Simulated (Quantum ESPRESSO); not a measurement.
# Neighbours in Ba, shell by shell

Barium (Ba) in the cubic space group Im3̄m, with a = 4.752 Å. This is the relaxed structure, by PBEsol with D3(BJ) dispersion in Quantum ESPRESSO.

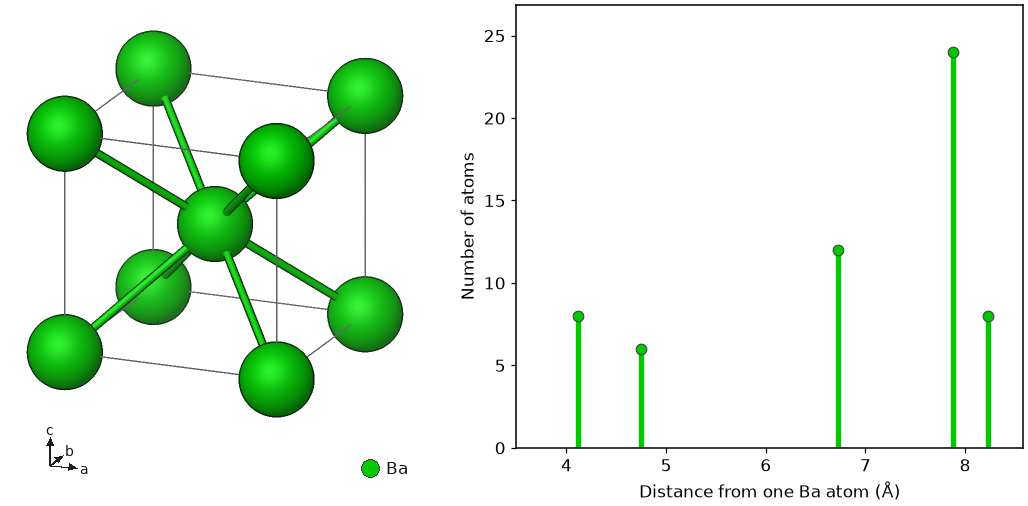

Counting outward from one Ba, the atoms come in shells: 8 Ba at 4.12 Å, 6 Ba at 4.75 Å, 12 Ba at 6.72 Å and 24 Ba at 7.88 Å. Eight nearest neighbours with six more only 15 % farther out mark a body-centred cubic lattice. These are the distances at which a pair distribution function of the crystal peaks.

| distance (Å) | element | atoms |
| --- | --- | --- |
| 4.115 | Ba | 8 |
| 4.752 | Ba | 6 |
| 6.721 | Ba | 12 |
| 7.881 | Ba | 24 |
| 8.231 | Ba | 8 |

Run time: 40 s on 4 MPI ranks of Arm Neoverse V2, shared host (Quantum ESPRESSO's pw.x, cell relaxation, PBEsol+D3(BJ), Ba, 1 atom, k-mesh 8×8×8, cutoff 612.3 eV).

[This study's Quantum ESPRESSO runs used version 7.5.]
